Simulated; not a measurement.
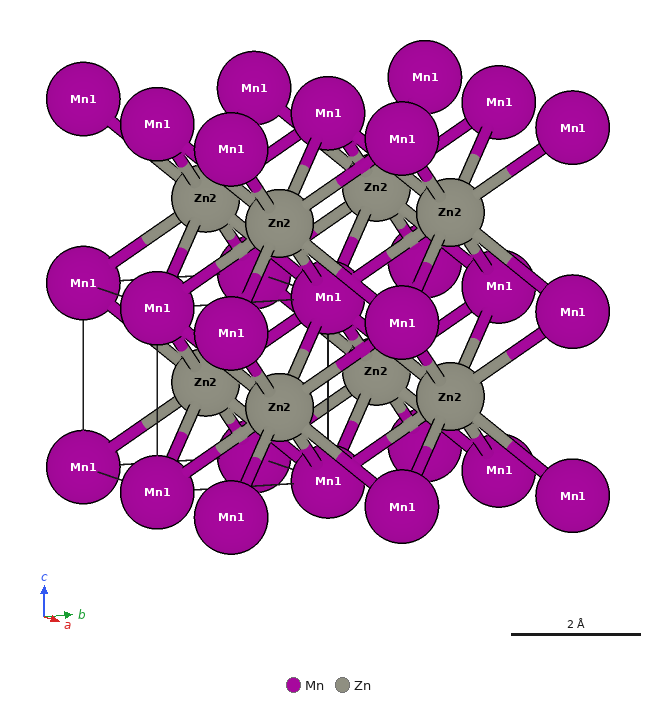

**Figure 1.** The structure as given in the input (ball-and-stick view of the cell of the calculation, repeated 2 × 2 × 2, seen slightly off an axis; atoms are numbered from 1 in the order of the input). An atom can appear more than once, as a periodic image. Near neighbours in the periodic cell (some may lie outside the picture): Mn has 8 Zn at 2.50 Å; Zn has 8 Mn at 2.50 Å.

## Geometry relaxation, with input and output: MnZn (part 1 of 2)

- system: MnZn (2 atoms in the cell)
- method: DFT LDA, scalar-relativistic, plane waves, PAW, spin-polarised

The structure derives from an entry of the Crystallography Open Database. Figures and captions count atoms from 1; the log counts them from 0 in places.

## The input
```yaml
crystal:
  lattice:
    - [2.8906585135, 0.0, 0.0]
    - [0.0, 2.8906585135, 0.0]
    - [0.0, 0.0, 2.8906585135]
  atoms:
    - { symbol: Mn, position: [0.0, 0.0, 0.0], spin: 2.81 }
    - { symbol: Zn, position: [0.5, 0.5, 0.5] }
basis:
  ecutwfc: 420
kpoints:
  mp_grid: { grid: [14, 14, 14] }
hamiltonian:
  xc: lda
scf:
  occupations: { method: gaussian, width: 0.1 }
output:
  forces: true
  stress: true
  eigenvalues: true
  populations: true
  write_density: true
  write_potential: true
  elf: true
  volumetric_format: npy
magnetization:
  spin_polarized: true
relax:
  adjacent_minimum: "off"
  f_tol: 0.005
  max_steps: 80
  cell: { stress_tol: 0.05 }
```

Hardware: 1 thread of Intel Xeon @ 2.50GHz (Skylake/Cascade Lake), 192 GiB of memory available, shared host.

Launch command:
```bash
dft run input.yaml --threads 1 --pin off --max-ram 3072MiB --backend cpu --events-out ev --progress --plain --runs-dir out
```

## What the program printed
```
Engine: dft, x86_64-unknown-linux-gnu
Pseudopotentials: kind: paw
Pseudopotential: Mn, paw, valence charge 15, recommended cutoff 420 eV (normal), Mn.paw
Pseudopotential: Zn, paw, valence charge 12, recommended cutoff 420 eV (normal), Zn.paw
Functional definition: SPW92
  exchange = slater_x
  correlation = pw_c
Crystal: 2 atoms, lattice volume = 24.154 Å³
Basis set: ecut = 420 eV, 461 PW (Γ)
Bands: 19, of which v1, the nominal top of the filled ones, is band 14 counted from 1 (13 counted from 0)
Symmetry: 48 space group operations
Space group: Pm-3m (ITA 221), of the structure as read, at distance tolerance 2.9e-5 Å
Magnetic group: BNS 221.92 (UNI 1594), of the structure as read, at distance tolerance 2.9e-5 Å
k-points: 120 of 2744
Non-local potential: Mn, projectors of the file, l = 0: 3, l = 1: 2, l = 2: 3, l = 3: 1
Non-local potential: Zn, projectors of the file, l = 0: 2, l = 1: 2, l = 2: 3, l = 3: 1
PAW form: soft (Blöchl's): semilocal exchange-correlation on the pseudo side does not see the compensation charge
PAW frozen core: Mn, regenerated for the run's functional, and the local potential with it (the file was generated under x = pbe(κ = 0.804, μ = 0.2195149727645171), c = pbe(β = 0.06672455060314922))
PAW frozen core: Zn, regenerated for the run's functional, and the local potential with it (the file was generated under x = pbe(κ = 0.804, μ = 0.2195149727645171), c = pbe(β = 0.06672455060314922))
PAW one-centre angular grid: Mn, 590 points (default); XC on 64 Gauss nodes
PAW one-centre angular grid: Zn, 590 points (default); XC on 64 Gauss nodes
Initial density: superposition of atomic densities (chi_scale 0.1, normalization cell)
Starting moments: Σ|m| = 2.81 μB on 1 of 2 sites
Initial wavefunctions: pseudopotential atomic-orbital guess
Functional: x = slater, c = lda
SCF iter   1: F=—  HF=-7087.000911 eV  |F-HF|=—  |Δ(HF+E_count)|=         —  Δρ=5.89e-2 (↑4.55e-2 ↓5.89e-2)  dr2=1.82e0  dr2_m=4.82e-2  M=2.661 μB ∫|m|=2.755 μB  β_m=0.30  ethr=3.10e-3  ⟨swp⟩=4.9  Hψ=19002  notcnv=0
Mixer restart at iter 1: flushing history
preconditioner: auto → none  [metal: Δε(μ)=0.013 eV  Ē_g=10.067 eV  σ=0.100 eV  W_gap=0.07  n_scr=6 (ndim 8)  ℏωp=32.9 eV  f_vac=0.000  D(μ)=1.42/eV (n_scr^D=18)  sad-step TF]
SCF iter   2: F=—  HF=-7086.669169 eV  |F-HF|=—  |Δ(HF+E_count)|=   3.32e-1  Δρ=2.61e-2 (↑1.93e-2 ↓2.61e-2)  dr2=4.21e-1  dr2_m=3.11e-2  M=2.691 μB ∫|m|=2.802 μB  β_m=0.37  ethr=3.10e-3  ⟨swp⟩=2.0  Hψ=9747  notcnv=0  defer=185
SCF iter   3: F=—  HF=-7086.937778 eV  |F-HF|=—  |Δ(HF+E_count)|=   2.69e-1  Δρ=9.45e-3 (↑8.81e-3 ↓9.45e-3)  dr2=4.20e-2  dr2_m=8.88e-3  M=2.686 μB ∫|m|=2.813 μB  β_m=0.50  ethr=1.56e-3  ⟨swp⟩=2.1  Hψ=7727  notcnv=0  defer=185
SCF iter   4: F=—  HF=-7087.113448 eV  |F-HF|=—  |Δ(HF+E_count)|=         —  Δρ=1.62e-2 (↑1.62e-2 ↓4.73e-3)  dr2=9.51e-2  dr2_m=8.67e-3  M=2.705 μB ∫|m|=2.859 μB  β_m=0.50  ethr=1.55e-4  ⟨swp⟩=2.0  Hψ=9818  notcnv=0  defer=185
Mixer restart at iter 4: flushing history
SCF iter   5: F=—  HF=-7087.198387 eV  |F-HF|=—  |Δ(HF+E_count)|=   8.49e-2  Δρ=1.48e-2 (↑1.48e-2 ↓7.40e-3)  dr2=8.51e-2  dr2_m=4.24e-3  M=2.657 μB ∫|m|=2.799 μB  β_m=0.39  ethr=1.55e-4  ⟨swp⟩=2.9  Hψ=9582  notcnv=0  defer=186
SCF iter   6: F=—  HF=-7087.161510 eV  |F-HF|=—  |Δ(HF+E_count)|=   3.69e-2  Δρ=3.30e-3 (↑3.30e-3 ↓1.29e-3)  dr2=4.35e-3  dr2_m=3.61e-4  M=2.681 μB ∫|m|=2.833 μB  β_m=0.59  ethr=1.55e-4  ⟨swp⟩=3.0  Hψ=10828  notcnv=0  defer=186
SCF iter   7: F=—  HF=-7087.179482 eV  |F-HF|=—  |Δ(HF+E_count)|=   1.80e-2  Δρ=1.00e-3 (↑8.04e-4 ↓1.00e-3)  dr2=4.73e-4  dr2_m=1.71e-5  M=2.670 μB ∫|m|=2.826 μB  β_m=0.63  ethr=1.61e-5  ⟨swp⟩=2.2  Hψ=8032  notcnv=0  defer=186
SCF iter   8: F=—  HF=-7087.180134 eV  |F-HF|=—  |Δ(HF+E_count)|=   6.52e-4  Δρ=1.59e-3 (↑1.59e-3 ↓6.72e-4)  dr2=5.72e-4  dr2_m=1.14e-4  M=2.665 μB ∫|m|=2.820 μB  β_m=0.53  ethr=1.75e-6  ⟨swp⟩=2.0  Hψ=9187  notcnv=0  defer=183
SCF iter   9: F=—  HF=-7087.180041 eV  |F-HF|=—  |Δ(HF+E_count)|=   9.29e-5  Δρ=5.64e-4 (↑5.64e-4 ↓2.59e-4)  dr2=5.38e-5  dr2_m=1.98e-5  M=2.666 μB ∫|m|=2.822 μB  β_m=0.73  ethr=1.75e-6  ⟨swp⟩=2.7  Hψ=7163  notcnv=0  defer=183
SCF iter  10: F=—  HF=-7087.180020 eV  |F-HF|=—  |Δ(HF+E_count)|=   2.02e-5  Δρ=1.44e-4 (↑1.44e-4 ↓6.26e-5)  dr2=3.63e-6  dr2_m=1.18e-6  M=2.666 μB ∫|m|=2.822 μB  β_m=0.86  ethr=1.99e-7  ⟨swp⟩=2.1  Hψ=6855  notcnv=0  defer=183
SCF iter  11: F=—  HF=-7087.180019 eV  |F-HF|=—  |Δ(HF+E_count)|=   1.44e-6  Δρ=1.80e-5 (↑1.80e-5 ↓1.04e-5)  dr2=6.67e-8  dr2_m=1.81e-8  M=2.667 μB ∫|m|=2.822 μB  β_m=0.91  ethr=1.34e-8  ⟨swp⟩=2.1  Hψ=6924  notcnv=0  defer=183
SCF iter  12: F=-7087.180019 eV  HF=-7087.180019 eV  |F-HF|=3.49e-9  |Δ(HF+E_count)|=   1.98e-8  Δρ=2.22e-6 (↑1.74e-6 ↓2.22e-6)  dr2=3.49e-9  dr2_m=2.89e-11  M=2.667 μB ∫|m|=2.822 μB  ethr=2.47e-10  ⟨swp⟩=8.4  Hψ=28590  notcnv=0
SCF 1 converged in 12 iterations: F = -7087.180019 eV  dr2 = 3.49e-9
  greatest PAW one-centre occupation: 1.002 electrons in one spin orbital (limit 2), on the Mn atom at site 0 (counted from 0), in its partial waves of l = 1
relax step   1: F+E_penalty+E_count = -7087.18001902 eV  Δ(F+E_penalty+E_count) = +0.000e0 eV  max|allowed force component| = 1.597e-29 eV/Å  Δτ_max = 0.0000 Å  P = +0.466 GPa  Ω = 24.154 Å³  (12 SCF iters, dr2 threshold 1.00e-7 eV, accepted)
Crystal: 2 atoms, lattice volume = 24.197 Å³
Initial density: handed on by an earlier stage of this run
Starting moments: Σ|m| = 2.81 μB on 1 of 2 sites; this step starts from the density that it was given
Initial wavefunctions: those handed on with the density
iter 1 solved again at ethr=1.17e-7 eV; its pass at ethr=3.10e-3 eV (dr2=3.17e-5 eV) is discarded
SCF iter   1: F=—  HF=-7087.180086 eV  |F-HF|=—  |Δ(HF+E_count)|=         —  Δρ=4.12e-4 (↑4.12e-4 ↓1.77e-4)  dr2=3.14e-5  dr2_m=1.24e-5  M=2.669 μB ∫|m|=2.825 μB  β_m=0.65  ethr=1.17e-7  ⟨swp⟩=2.0  Hψ=23126  notcnv=0
preconditioner: auto → none  [metal: Δε(μ)=0.020 eV  Ē_g=10.889 eV  σ=0.100 eV  W_gap=0.11  n_scr=6 (ndim 8)  ℏωp=32.9 eV  f_vac=0.000  D(μ)=1.37/eV (n_scr^D=18)]
SCF iter   2: F=—  HF=-7087.180082 eV  |F-HF|=—  |Δ(HF+E_count)|=   4.61e-6  Δρ=2.92e-4 (↑2.92e-4 ↓1.72e-4)  dr2=3.38e-5  dr2_m=1.00e-6  M=2.668 μB ∫|m|=2.824 μB  β_m=0.34  ethr=1.16e-7  ⟨swp⟩=2.0  Hψ=7833  notcnv=0
SCF iter   3: F=—  HF=-7087.180074 eV  |F-HF|=—  |Δ(HF+E_count)|=   7.43e-6  Δρ=8.06e-5 (↑6.40e-5 ↓8.06e-5)  dr2=3.04e-7  dr2_m=1.11e-6  M=2.668 μB ∫|m|=2.825 μB  β_m=0.59  ethr=1.16e-7  ⟨swp⟩=2.4  Hψ=7255  notcnv=0
SCF iter   4: F=—  HF=-7087.180080 eV  |F-HF|=—  |Δ(HF+E_count)|=   5.72e-6  Δρ=3.27e-5 (↑9.25e-6 ↓3.27e-5)  dr2=3.31e-7  dr2_m=6.28e-8  M=2.669 μB ∫|m|=2.825 μB  β_m=0.74  ethr=1.12e-9  ⟨swp⟩=2.0  Hψ=7737  notcnv=0
SCF iter   5: F=—  HF=-7087.180081 eV  |F-HF|=—  |Δ(HF+E_count)|=   1.47e-6  Δρ=2.80e-5 (↑2.53e-5 ↓2.80e-5)  dr2=2.88e-7  dr2_m=3.80e-8  M=2.669 μB ∫|m|=2.825 μB  β_m=0.67  ethr=1.12e-9  ⟨swp⟩=2.2  Hψ=7463  notcnv=0
SCF iter   6: F=—  HF=-7087.180082 eV  |F-HF|=—  |Δ(HF+E_count)|=   3.41e-7  Δρ=5.88e-6 (↑5.58e-6 ↓5.88e-6)  dr2=2.70e-8  dr2_m=3.93e-10  M=2.669 μB ∫|m|=2.825 μB  β_m=0.83  ethr=1.07e-9  ⟨swp⟩=2.0  Hψ=6770  notcnv=0
SCF iter   7: F=-7087.180082 eV  HF=-7087.180082 eV  |F-HF|=5.80e-9  |Δ(HF+E_count)|=   2.19e-8  Δρ=2.98e-6 (↑2.98e-6 ↓2.63e-6)  dr2=7.04e-9  dr2_m=3.19e-11  M=2.669 μB ∫|m|=2.825 μB  ethr=1.00e-10  ⟨swp⟩=5.2  Hψ=25423  notcnv=0
SCF 2 converged in 7 iterations: F = -7087.180082 eV  dr2 = 7.04e-9
relax step   2: F+E_penalty+E_count = -7087.18008173 eV  Δ(F+E_penalty+E_count) = -6.271e-5 eV  max|allowed force component| = 2.695e-30 eV/Å  Δτ_max = 0.0000 Å  P = +0.174 GPa  Ω = 24.197 Å³  energy of the carried Pulay correction = -2.327e-5 eV  (7 SCF iters, dr2 threshold 2.00e-7 eV, accepted)
Crystal: 2 atoms, lattice volume = 24.223 Å³
iter 1 solved again at ethr=4.23e-8 eV; its pass at ethr=3.10e-3 eV (dr2=1.14e-5 eV) is discarded
SCF iter   1: F=—  HF=-7087.180084 eV  |F-HF|=—  |Δ(HF+E_count)|=         —  Δρ=2.47e-4 (↑2.47e-4 ↓1.07e-4)  dr2=1.13e-5  dr2_m=4.44e-6  M=2.670 μB ∫|m|=2.827 μB  β_m=0.65  ethr=4.23e-8  ⟨swp⟩=2.0  Hψ=23115  notcnv=0
preconditioner: auto → none  [metal: Δε(μ)=0.019 eV  Ē_g=10.881 eV  σ=0.100 eV  W_gap=0.11  n_scr=6 (ndim 8)  ℏωp=32.9 eV  f_vac=0.000  D(μ)=1.37/eV (n_scr^D=18)]
SCF iter   2: F=—  HF=-7087.180082 eV  |F-HF|=—  |Δ(HF+E_count)|=   1.67e-6  Δρ=1.74e-4 (↑1.74e-4 ↓1.03e-4)  dr2=1.20e-5  dr2_m=3.57e-7  M=2.670 μB ∫|m|=2.826 μB  β_m=0.34  ethr=4.19e-8  ⟨swp⟩=2.0  Hψ=7833  notcnv=0
SCF iter   3: F=—  HF=-7087.180079 eV  |F-HF|=—  |Δ(HF+E_count)|=   2.69e-6  Δρ=4.81e-5 (↑3.83e-5 ↓4.81e-5)  dr2=1.07e-7  dr2_m=3.96e-7  M=2.670 μB ∫|m|=2.827 μB  β_m=0.59  ethr=4.19e-8  ⟨swp⟩=2.4  Hψ=7269  notcnv=0
SCF iter   4: F=—  HF=-7087.180081 eV  |F-HF|=—  |Δ(HF+E_count)|=   1.99e-6  Δρ=1.92e-5 (↑5.37e-6 ↓1.92e-5)  dr2=1.10e-7  dr2_m=2.25e-8  M=2.670 μB ∫|m|=2.827 μB  β_m=0.74  ethr=3.98e-10  ⟨swp⟩=2.0  Hψ=7736  notcnv=0
SCF iter   5: F=—  HF=-7087.180082 eV  |F-HF|=—  |Δ(HF+E_count)|=   5.23e-7  Δρ=1.68e-5 (↑1.55e-5 ↓1.68e-5)  dr2=1.07e-7  dr2_m=1.34e-8  M=2.670 μB ∫|m|=2.827 μB  β_m=0.66  ethr=3.98e-10  ⟨swp⟩=2.2  Hψ=7494  notcnv=0
SCF iter   6: F=—  HF=-7087.180082 eV  |F-HF|=—  |Δ(HF+E_count)|=   1.03e-7  Δρ=3.57e-6 (↑3.38e-6 ↓3.57e-6)  dr2=1.01e-8  dr2_m=1.35e-10  M=2.670 μB ∫|m|=2.827 μB  β_m=0.83  ethr=3.95e-10  ⟨swp⟩=2.0  Hψ=6742  notcnv=0
SCF iter   7: F=-7087.180082 eV  HF=-7087.180082 eV  |F-HF|=1.80e-9  |Δ(HF+E_count)|=   8.25e-9  Δρ=1.66e-6 (↑1.66e-6 ↓1.48e-6)  dr2=2.21e-9  dr2_m=1.07e-11  M=2.670 μB ∫|m|=2.827 μB  ethr=3.74e-11  ⟨swp⟩=5.1  Hψ=24697  notcnv=0
SCF 3 converged in 7 iterations: F = -7087.180082 eV  dr2 = 2.21e-9
relax step   3: F+E_penalty+E_count = -7087.18008185 eV  Δ(F+E_penalty+E_count) = -1.234e-7 eV  max|allowed force component| = 1.525e-29 eV/Å  Δτ_max = 0.0000 Å  P = +0.001 GPa  Ω = 24.223 Å³  energy of the carried Pulay correction = -3.715e-5 eV  (7 SCF iters, dr2 threshold 7.55e-8 eV, accepted)
Initial wavefunctions: pseudopotential atomic-orbital guess (no wavefunctions were taken with the density)
iter 1 solved again at ethr=3.31e-8 eV; its pass at ethr=3.10e-3 eV (dr2=8.95e-6 eV) is discarded
SCF iter   1: F=—  HF=-7087.180122 eV  |F-HF|=—  |Δ(HF+E_count)|=         —  Δρ=3.50e-6 (↑3.23e-6 ↓3.50e-6)  dr2=5.37e-9  dr2_m=3.60e-10  M=2.670 μB ∫|m|=2.827 μB  β_m=0.65  ethr=3.31e-8  ⟨swp⟩=3.1  Hψ=33266  notcnv=0
preconditioner: auto → none  [metal: Δε(μ)=0.020 eV  Ē_g=10.880 eV  σ=0.100 eV  W_gap=0.11  n_scr=6 (ndim 8)  ℏωp=32.9 eV  f_vac=0.000  D(μ)=1.37/eV (n_scr^D=18)]
SCF iter   2: F=—  HF=-7087.180122 eV  |F-HF|=—  |Δ(HF+E_count)|=   4.27e-8  Δρ=3.58e-6 (↑3.58e-6 ↓7.95e-7)  dr2=3.23e-9  dr2_m=6.27e-10  M=2.670 μB ∫|m|=2.827 μB  β_m=0.44  ethr=1.99e-11  ⟨swp⟩=2.2  Hψ=8000  notcnv=0
SCF iter   3: F=—  HF=-7087.180122 eV  |F-HF|=—  |Δ(HF+E_count)|=   1.03e-9  Δρ=1.14e-6 (↑1.14e-6 ↓1.09e-6)  dr2=4.59e-10  dr2_m=2.60e-11  M=2.670 μB ∫|m|=2.827 μB  β_m=0.45  ethr=1.20e-11  ⟨swp⟩=2.0  Hψ=7659  notcnv=0
SCF iter   4: F=—  HF=-7087.180122 eV  |F-HF|=—  |Δ(HF+E_count)|=  6.68e-10  Δρ=3.40e-7 (↑2.42e-7 ↓3.40e-7)  dr2=5.63e-11  dr2_m=5.11e-12  M=2.670 μB ∫|m|=2.827 μB  β_m=0.46  ethr=1.70e-12  ⟨swp⟩=2.3  Hψ=5793  notcnv=0
SCF iter   5: F=—  HF=-7087.180122 eV  |F-HF|=—  |Δ(HF+E_count)|=  4.81e-10  Δρ=3.41e-7 (↑2.63e-7 ↓3.41e-7)  dr2=8.98e-11  dr2_m=1.66e-12  M=2.670 μB ∫|m|=2.827 μB  β_m=0.73  ethr=1.00e-12  ⟨swp⟩=2.1  Hψ=6598  notcnv=0
SCF iter   6: F=—  HF=-7087.180122 eV  |F-HF|=—  |Δ(HF+E_count)|=  6.66e-10  Δρ=2.38e-7 (↑2.38e-7 ↓1.39e-7)  dr2=4.11e-12  dr2_m=6.20e-12  M=2.670 μB ∫|m|=2.827 μB  β_m=0.80  ethr=1.00e-12  ⟨swp⟩=2.0  Hψ=7366  notcnv=0
SCF iter   7: F=-7087.180122 eV  HF=-7087.180122 eV  |F-HF|=9.09e-13  |Δ(HF+E_count)|=  7.82e-11  Δρ=6.09e-8 (↑5.52e-8 ↓6.09e-8)  dr2=1.20e-12  dr2_m=4.95e-13  M=2.670 μB ∫|m|=2.827 μB  ethr=1.00e-12  ⟨swp⟩=4.0  Hψ=19357  notcnv=0
SCF 4 converged in 7 iterations: F = -7087.180122 eV  dr2 = 1.20e-12
relax step   4: F+E_penalty+E_count = -7087.18012163 eV  Δ(F+E_penalty+E_count) = -3.978e-5 eV  max|allowed force component| = 8.152e-30 eV/Å  Δτ_max = 0.0000 Å  P = +0.002 GPa  Ω = 24.223 Å³  stress off target by 2.02e-3 GPa  SCF on the basis re-selected at this cell (its energy is not comparable with the rows above)  (7 SCF iters)
```
